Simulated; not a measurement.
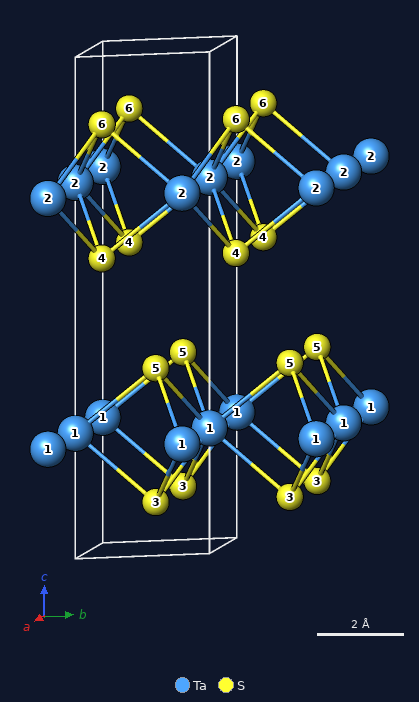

**Figure 1.** The input geometry (ball-and-stick view of the cell of the calculation, repeated 2 × 2 × 1, seen slightly off an axis; atoms are numbered from 1 in the order of the input). Near neighbours in the crystal (not all of them lie inside the picture): Ta has 6 S at 2.47 Å; S has 3 Ta at 2.47 Å.

**Single-point calculation, with input and output: TaS2**

- system: TaS2 (6 atoms in the cell)
- method: DFT PBE+D3(BJ), scalar-relativistic, plane waves, PAW, spin-polarised

The structure derives from an entry of the Crystallography Open Database. Figures and captions count atoms from 1; the log counts them from 0 in places.

## What the program printed
```
Engine: dft, x86_64-unknown-linux-gnu
Pseudopotentials: kind: paw
Pseudopotential: Ta, paw, valence charge 13, recommended cutoff 420 eV (normal), Ta.paw
Pseudopotential: S, paw, valence charge 6, recommended cutoff 420 eV (normal), S.paw
Functional definition: PBE
  parameter kappa = 0.804
  parameter beta = 0.06672455060314922
  exchange = pbe_x(kappa = kappa, mu = beta*pi^2/3)
  correlation = pbe_c(beta = beta)
Crystal: 6 atoms, lattice volume = 110.654 Å³
Basis set: ecut = 420 eV, 2187 PW (Γ), exchange–correlation on 48×48×160 points (8 copies of the dense FFT grid, shifted against one another)
Bands: 32, of which v1, the nominal top of the filled ones, is band 25 counted from 1 (24 counted from 0)
Symmetry: 12 space group operations
Space group: P-6m2 (ITA 187), of the structure as read, at distance tolerance 4.8e-5 Å
Magnetic group: BNS 194.267 (UNI 1497), of the structure as read, at distance tolerance 4.8e-5 Å
k-points: 42 of 400 (time reversal used)
Non-local potential: Ta, projectors of the file, l = 0: 3, l = 1: 2, l = 2: 2, l = 3: 1
Non-local potential: S, projectors of the file, l = 0: 2, l = 1: 2, l = 2: 2
PAW form: soft (Blöchl's): semilocal exchange-correlation on the pseudo side does not see the compensation charge
PAW one-centre angular grid: Ta, 590 points (default); XC on 64 Gauss nodes
PAW one-centre angular grid: S, 110 points (default); XC on 64 Gauss nodes
Initial density: superposition of atomic densities (chi_scale 0.1, normalization cell, long waves kept (reshape's long-wave potential 0.04 eV rms))
Starting moments: Σ|m| = 2 μB on 2 of 6 sites
Starting magnetic order: antiferromagnet; an inversion exchanges its spin sublattices: spin-degenerate at every k-point
Initial wavefunctions: pseudopotential atomic-orbital guess
Functional: x = pbe(κ = 0.804, μ = 0.2195149727645171), c = pbe(β = 0.06672455060314922)
SCF iter   1: F=—  HF=-23482.544466 eV  |F-HF|=—  |Δ(HF+E_count)|=         —  Δρ=3.04e-2 (↑3.04e-2 ↓3.04e-2)  dr2=5.18e0  dr2_m=4.80e-1  M=0.000 μB ∫|m|=0.756 μB  β_m=0.30  ethr=3.10e-3  ⟨swp⟩=6.0  Hψ=12273  notcnv=0  defer=18
preconditioner: auto → Resta (q_TF=auto, 2.390 Å⁻¹)  ε∞=6.9  [insulator: Δε(μ)=0.056 eV  Ē_g=8.480 eV  σ=0.050 eV  W_gap=0.57  n_scr=26 (ndim 8)  ℏωp=20.6 eV  f_vac=0.000  D(μ)=2.49/eV (n_scr^D=6)  ε∞_Penn≈6.9]
spin=Collinear: Resta preconditioning applied to the charge; magnetization (m = ρ↑ − ρ↓) channel mixes plain (no charge-response kernel on spin).
SCF iter   2: F=—  HF=-23481.958934 eV  |F-HF|=—  |Δ(HF+E_count)|=   5.86e-1  Δρ=2.19e-2 (↑2.19e-2 ↓2.19e-2)  dr2=2.25e0  dr2_m=2.52e-1  M=0.000 μB ∫|m|=0.704 μB  β_m=0.30  ethr=3.10e-3  ⟨swp⟩=1.8  Hψ=3638  notcnv=0  defer=133
SCF iter   3: F=—  HF=-23481.462486 eV  |F-HF|=—  |Δ(HF+E_count)|=   4.96e-1  Δρ=1.25e-2 (↑1.24e-2 ↓1.25e-2)  dr2=1.21e-1  dr2_m=1.29e-1  M=-0.000 μB ∫|m|=0.688 μB  β_m=0.30  ethr=3.10e-3  ⟨swp⟩=2.8  Hψ=4206  notcnv=0  defer=133
SCF iter   4: F=—  HF=-23481.470883 eV  |F-HF|=—  |Δ(HF+E_count)|=   8.40e-3  Δρ=8.57e-3 (↑8.57e-3 ↓8.54e-3)  dr2=2.35e-2  dr2_m=6.81e-2  M=0.000 μB ∫|m|=0.652 μB  β_m=0.30  ethr=2.41e-4  ⟨swp⟩=2.5  Hψ=4706  notcnv=0  defer=162
SCF iter   5: F=—  HF=-23481.484529 eV  |F-HF|=—  |Δ(HF+E_count)|=   1.36e-2  Δρ=6.15e-3 (↑6.08e-3 ↓6.15e-3)  dr2=6.73e-3  dr2_m=3.65e-2  M=-0.000 μB ∫|m|=0.623 μB  β_m=0.30  ethr=4.70e-5  ⟨swp⟩=1.0  Hψ=2571  notcnv=0  defer=162
SCF iter   6: F=—  HF=-23481.492255 eV  |F-HF|=—  |Δ(HF+E_count)|=   7.73e-3  Δρ=4.52e-3 (↑4.52e-3 ↓4.35e-3)  dr2=1.61e-3  dr2_m=1.98e-2  M=-0.000 μB ∫|m|=0.599 μB  β_m=0.30  ethr=1.35e-5  ⟨swp⟩=2.0  Hψ=3760  notcnv=0  defer=162
SCF iter   7: F=—  HF=-23481.496158 eV  |F-HF|=—  |Δ(HF+E_count)|=   3.90e-3  Δρ=3.31e-3 (↑3.27e-3 ↓3.31e-3)  dr2=4.97e-4  dr2_m=1.08e-2  M=0.000 μB ∫|m|=0.579 μB  β_m=0.30  ethr=3.21e-6  ⟨swp⟩=1.7  Hψ=2901  notcnv=0  defer=162
Mixer restart at iter 7: flushing history
spin-set hold released at iteration 7 (site moments contracting): the magnetisation degrees of freedom join the quasi-Newton model from the next iteration; the mixer history was flushed
SCF iter   8: F=—  HF=-23481.498447 eV  |F-HF|=—  |Δ(HF+E_count)|=   2.29e-3  Δρ=2.48e-3 (↑2.48e-3 ↓2.44e-3)  dr2=3.32e-4  dr2_m=6.04e-3  M=-0.000 μB ∫|m|=0.560 μB  β_m=0.65  ethr=9.94e-7  ⟨swp⟩=2.0  Hψ=3351  notcnv=0  defer=162
SCF iter   9: F=—  HF=-23481.502665 eV  |F-HF|=—  |Δ(HF+E_count)|=   4.22e-3  Δρ=1.01e-3 (↑2.42e-4 ↓1.01e-3)  dr2=2.59e-2  dr2_m=1.76e-4  M=0.002 μB ∫|m|=0.482 μB  β_m=0.44  ethr=6.65e-7  ⟨swp⟩=2.9  Hψ=5419  notcnv=0  defer=162  recentre
SCF iter  10: F=—  HF=-23481.502035 eV  |F-HF|=—  |Δ(HF+E_count)|=   6.30e-4  Δρ=3.69e-4 (↑3.69e-4 ↓3.20e-4)  dr2=8.98e-5  dr2_m=1.16e-4  M=-0.000 μB ∫|m|=0.485 μB  β_m=0.72  ethr=6.65e-7  ⟨swp⟩=2.0  Hψ=3564  notcnv=0  defer=162
SCF iter  11: F=—  HF=-23481.502372 eV  |F-HF|=—  |Δ(HF+E_count)|=   3.37e-4  Δρ=2.61e-4 (↑2.60e-4 ↓2.61e-4)  dr2=6.52e-6  dr2_m=6.77e-5  M=-0.000 μB ∫|m|=0.456 μB  β_m=0.86  ethr=1.80e-7  ⟨swp⟩=2.0  Hψ=4519  notcnv=0  defer=162
SCF iter  12: F=—  HF=-23481.502886 eV  |F-HF|=—  |Δ(HF+E_count)|=   5.15e-4  Δρ=1.55e-4 (↑1.45e-4 ↓1.55e-4)  dr2=6.69e-6  dr2_m=2.22e-5  M=-0.000 μB ∫|m|=0.376 μB  β_m=0.93  ethr=1.30e-8  ⟨swp⟩=4.1  Hψ=7447  notcnv=0  defer=162
SCF iter  13: F=—  HF=-23481.503064 eV  |F-HF|=—  |Δ(HF+E_count)|=   1.77e-4  Δρ=1.10e-4 (↑1.10e-4 ↓1.00e-4)  dr2=4.59e-6  dr2_m=1.07e-5  M=-0.000 μB ∫|m|=0.329 μB  β_m=0.74  ethr=1.30e-8  ⟨swp⟩=3.0  Hψ=5620  notcnv=0  defer=162
SCF iter  14: F=—  HF=-23481.503258 eV  |F-HF|=—  |Δ(HF+E_count)|=   1.94e-4  Δρ=4.71e-5 (↑4.71e-5 ↓4.40e-5)  dr2=4.42e-6  dr2_m=1.75e-6  M=0.000 μB ∫|m|=0.231 μB  β_m=0.87  ethr=9.18e-9  ⟨swp⟩=3.7  Hψ=6952  notcnv=0  defer=162
SCF iter  15: F=—  HF=-23481.503296 eV  |F-HF|=—  |Δ(HF+E_count)|=   3.81e-5  Δρ=3.15e-5 (↑2.28e-5 ↓3.15e-5)  dr2=2.43e-6  dr2_m=5.99e-7  M=-0.000 μB ∫|m|=0.184 μB  β_m=0.94  ethr=8.84e-9  ⟨swp⟩=3.0  Hψ=5696  notcnv=0  defer=162
SCF iter  16: F=—  HF=-23481.503308 eV  |F-HF|=—  |Δ(HF+E_count)|=   1.24e-5  Δρ=1.83e-5 (↑1.83e-5 ↓9.63e-6)  dr2=2.27e-6  dr2_m=1.39e-7  M=0.000 μB ∫|m|=0.152 μB  β_m=0.97  ethr=4.86e-9  ⟨swp⟩=3.0  Hψ=5657  notcnv=0  defer=162
iter 17 did not close the SCF: its close was put off for a magnetic moment that had not settled (scf_convergence_deferred on its scf_iter line)
SCF iter  17: F=-23481.503311 eV  HF=-23481.503311 eV  |F-HF|=4.53e-8  |Δ(HF+E_count)|=   2.92e-6  Δρ=6.89e-6 (↑6.18e-6 ↓6.89e-6)  dr2=2.16e-8  dr2_m=4.04e-8  M=0.000 μB ∫|m|=0.136 μB  β_m=0.98  ethr=2.00e-10  ⟨swp⟩=10.5  Hψ=15133  notcnv=0
iter 18 did not close the SCF: its close was put off for a magnetic moment that had not settled (scf_convergence_deferred on its scf_iter line)
SCF iter  18: F=-23481.503312 eV  HF=-23481.503312 eV  |F-HF|=2.02e-8  |Δ(HF+E_count)|=   9.62e-7  Δρ=4.21e-6 (↑4.16e-6 ↓4.21e-6)  dr2=8.11e-9  dr2_m=1.59e-8  M=0.000 μB ∫|m|=0.127 μB  β_m=0.99  ethr=4.32e-11  ⟨swp⟩=3.3  Hψ=12467  notcnv=0
iter 19 did not close the SCF: its close was put off for a magnetic moment that had not settled (scf_convergence_deferred on its scf_iter line)
SCF iter  19: F=-23481.503313 eV  HF=-23481.503313 eV  |F-HF|=7.82e-9  |Δ(HF+E_count)|=   5.59e-7  Δρ=2.64e-6 (↑2.57e-6 ↓2.64e-6)  dr2=3.00e-9  dr2_m=6.27e-9  M=0.000 μB ∫|m|=0.120 μB  β_m=1.00  ethr=1.62e-11  ⟨swp⟩=2.8  Hψ=11846  notcnv=0
iter 20 did not close the SCF: its close was put off for a magnetic moment that had not settled (scf_convergence_deferred on its scf_iter line)
SCF iter  20: F=-23481.503313 eV  HF=-23481.503313 eV  |F-HF|=1.26e-9  |Δ(HF+E_count)|=   3.61e-7  Δρ=1.34e-6 (↑1.34e-6 ↓1.18e-6)  dr2=1.37e-9  dr2_m=1.44e-9  M=-0.000 μB ∫|m|=0.112 μB  β_m=1.00  ethr=5.99e-12  ⟨swp⟩=2.3  Hψ=11869  notcnv=0
iter 21 did not close the SCF: its close was put off for a magnetic moment that had not settled (scf_convergence_deferred on its scf_iter line)
SCF iter  21: F=-23481.503313 eV  HF=-23481.503313 eV  |F-HF|=1.31e-10  |Δ(HF+E_count)|=   1.26e-7  Δρ=3.99e-7 (↑3.48e-7 ↓3.99e-7)  dr2=3.63e-10  dr2_m=8.81e-11  M=-0.000 μB ∫|m|=0.104 μB  β_m=0.98  ethr=2.74e-12  ⟨swp⟩=2.1  Hψ=12080  notcnv=0
SCF iter  22: F=-23481.503313 eV  HF=-23481.503313 eV  |F-HF|=2.55e-11  |Δ(HF+E_count)|=   6.49e-9  Δρ=1.01e-7 (↑1.01e-7 ↓8.23e-8)  dr2=5.27e-11  dr2_m=4.59e-12  M=-0.000 μB ∫|m|=0.103 μB  ethr=1.00e-12  ⟨swp⟩=1.0  Hψ=10414  notcnv=0
SCF 1 converged in 22 iterations: F = -23481.503313 eV  dr2 = 5.27e-11
  greatest PAW one-centre occupation: 0.999 electrons in one spin orbital (limit 2), on the Ta atom at site 1 (counted from 0), in its partial waves of l = 0
```

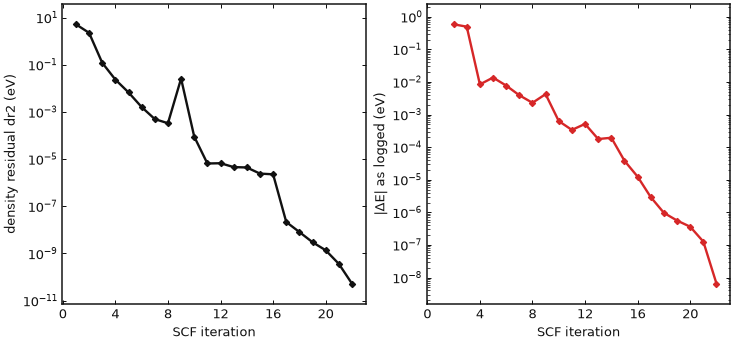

**Figure 2.** Convergence of the self-consistent field: density residual dr2 and size of the energy change against the SCF iteration. The residual comes down, with one marked jump up, by a factor of about 80, at step 9.

```
SCF converged after 22 iterations
Magnetization: -0.0000 μB (25.0000 up, 25.0000 down)
Absolute magnetization: 0.1028 μB (∫|ρ↑−ρ↓|, with the PAW one-centre terms)
Spin contamination: 0.0097 ħ² per cell (⟨S²⟩ above its minimum at these occupations)
Per-site moments (μB) at R_I (Å): [(0.020968474085167752, 1.0176042323922896), (-0.020969659478860373, 1.0176042323922896), (0.002689943086524811, 1.0176042323922896), (-0.002690081321680628, 1.0176042323922896), (0.0026899430865253275, 1.0176042323922896), (-0.0026900813216811435, 1.0176042323922896)]
Free energy (F): -23481.503313 eV
Harris-Foulkes:  -23481.503313 eV  (|F-HF|=2.55e-11)
Internal energy: -23481.495753 eV  (E = F + TS)
E sigma→0 (E₀):  -23481.499533 eV
Entropy (-TS):   -0.007560 eV (-1.260 meV/atom)
Fermi energy:    10.409689 eV
--- Per-component energies (eV) ---
  E_band       = -343.347174
  E_kinetic    = 1163.333376
  E_local      = -2616.353303  (includes V_loc(G=0)·N_el)
  E_nonlocal   = 142.770080
  E_hartree    = 987.152477
  E_xc         = -827.655776
  E_vxc        = -760.964146  (∫ρ·V_xc dr)
  E_paw        = -19194.754267  (= ΣΔE_a)
  E_vpaw       = -246.438230  (= ΣTr[D̂ρ^β])
  E_aug_tail   = 0.000306  (compensation charges beyond the density's cutoff)
  E_ewald      = -3133.432209
  E_disp       = -2.556437  (pairwise vdW)
  E_smearing   = -0.007560  (= −TS)
  E_closure    = -0.000000  (closes the sum)
  Σ components = -23481.503313   (vs F -23481.503313, Δ=0.00e0)
--- Forces (eV/Å), atoms counted from 1 ---
  atom   1  Ta     0.00000000    -0.00000000    -0.00000000
  atom   2  Ta     0.00000000     0.00000000     0.00000000
  atom   3  S     -0.00000000    -0.00000000     0.00282699
  atom   4  S     -0.00000000     0.00000000     0.00282921
  atom   5  S      0.00000000    -0.00000000    -0.00282699
  atom   6  S     -0.00000000     0.00000000    -0.00282921
  max |Σ_I F_I| component: 2.31e-17 eV/Å
--- Stress (GPa, compression-positive) ---
        0.008794       0.000000      -0.000000
        0.000000       0.008794       0.000000
       -0.000000       0.000000      -0.035279
  P = ⅓ Tr σ = -0.0059 GPa (-0.059 kbar)
--- Band table (eV; the first three rows and the last of 84) ---
  k-point 0 ↑: bands = ["-57.4942", "-57.4818", "-24.0324", "-24.0162", "-23.9024", "-23.9024", "-23.8843", "-23.8843", "-4.0049", "-3.5973", "-2.6148", "-1.8931", "3.8979", "5.4431", "7.5473", "7.9395", "7.9395", "8.0052", "8.0052", "9.0770", "9.0770", "9.1362", "9.1362", "10.3932", "10.9277", "12.1452", "13.5331", "13.5331", "13.6413", "13.6413", "13.8185", "13.8185"]
  k-point 1 ↑: bands = ["-57.4942", "-57.4818", "-24.0324", "-24.0162", "-23.9024", "-23.9024", "-23.8843", "-23.8843", "-3.9616", "-3.6837", "-2.4865", "-1.9872", "4.0680", "5.1075", "7.9479", "7.9479", "7.9730", "7.9958", "7.9958", "9.0862", "9.0862", "9.1284", "9.1284", "9.7518", "11.3912", "12.0710", "13.5370", "13.5370", "13.6102", "13.6102", "13.8356", "13.8356"]
  k-point 2 ↑: bands = ["-57.4942", "-57.4818", "-24.0324", "-24.0162", "-23.9024", "-23.9024", "-23.8843", "-23.8843", "-3.8445", "-3.8380", "-2.2244", "-2.2209", "4.5152", "4.5322", "7.9630", "7.9630", "7.9797", "7.9797", "8.8302", "8.8329", "9.1040", "9.1040", "9.1119", "9.1119", "11.8169", "11.8428", "13.5602", "13.5602", "13.5629", "13.5629", "13.8584", "13.8584"]
  k-point 41 ↓: bands = ["-57.4765", "-57.4641", "-24.1696", "-24.1511", "-24.0953", "-24.0768", "-23.9594", "-23.9432", "-1.7927", "-1.7891", "-1.5905", "-1.5871", "5.2628", "5.2682", "5.3866", "5.3985", "6.4632", "6.4734", "6.9007", "6.9088", "7.5258", "7.5320", "8.5555", "8.5588", "10.9688", "11.0034", "13.0756", "13.1109", "14.3186", "14.3218", "15.5064", "15.5177"]
--- Löwdin populations: 6 sites ---
  site symbol       q [e]    m [muB]
     0     Ta     12.4494     0.0427
     1     Ta     12.4494    -0.0427
     2      S      6.1722     0.0030
     3      S      6.1722    -0.0030
     4      S      6.1722     0.0030
     5      S      6.1722    -0.0030
  spilling = 0.008250 (of n_electrons = 50.000000)
```

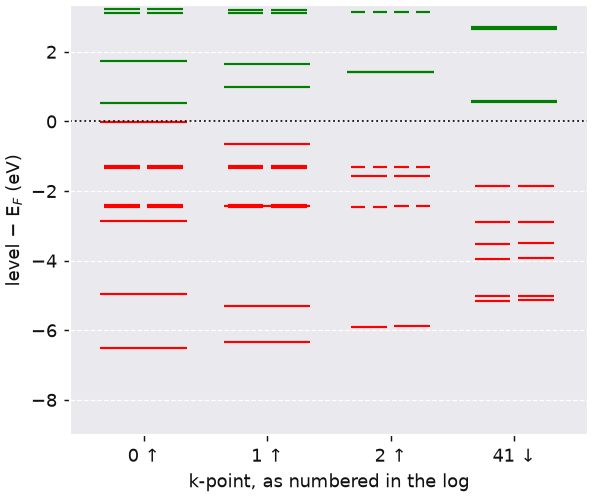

**Figure 3.** Kohn–Sham levels near the Fermi level (dotted) at the few k-points that the log prints; levels within 0.02 eV of each other stand side by side. The system is metallic on the full mesh.

This output came from the following input.

## The input
```yaml
crystal:
  lattice:
    - [3.297948897, 0.0, 0.0]
    - [-1.6489744485, 2.8561075251, 0.0]
    - [0.0, 0.0, 11.7475801362]
  atoms:
    - { symbol: Ta, position: [0.0, 0.0, 0.25], spin: 1.0 }
    - { symbol: Ta, position: [0.0, 0.0, 0.75], spin: -1.0 }
    - { symbol: S, position: [0.3333333333, 0.6666666667, 0.1164828735] }
    - { symbol: S, position: [0.6666666667, 0.3333333333, 0.6164828735] }
    - { symbol: S, position: [0.3333333333, 0.6666666667, 0.3835171265] }
    - { symbol: S, position: [0.6666666667, 0.3333333333, 0.8835171265] }
basis:
  ecutwfc: 420
  ecutrho_ratio: 4
kpoints:
  mp_grid: { grid: [10, 10, 4] }
hamiltonian:
  xc: pbe
  dispersion: d3bj
scf:
  occupations: { method: gaussian, width: 0.05 }
  lower_state_search: "off"
output:
  forces: true
  stress: true
  eigenvalues: true
  populations: true
magnetization:
  spin_polarized: true
```

Launch command:
```bash
dft run input.yaml --threads 4 --pin off --max-ram 10240MiB --backend cpu --events-out ev --progress --plain --runs-dir out
```

## Summary

```tsv
quantity	value
outcome	converged
space group (tolerance 0.01 Å)	P6₃/mmc (194)
electrons treated	50
free energy	−23481.5033 eV
Fermi energy	10.410 eV
gap on the k-point mesh	none (metallic)
net moment of the cell	0.00 μB
integrated absolute moment	0.10 μB
pressure	−0.01 GPa
largest force (length of the vector)	0.003 eV/Å
hardware	4 threads of Intel Xeon @ 2.70GHz, 189 GiB of memory available, shared host
wall time	29 s (CPU time 1.7 min)
peak memory	0.58 GiB
```

## Remarks

Spin–orbit coupling is left out, which matters for Ta.
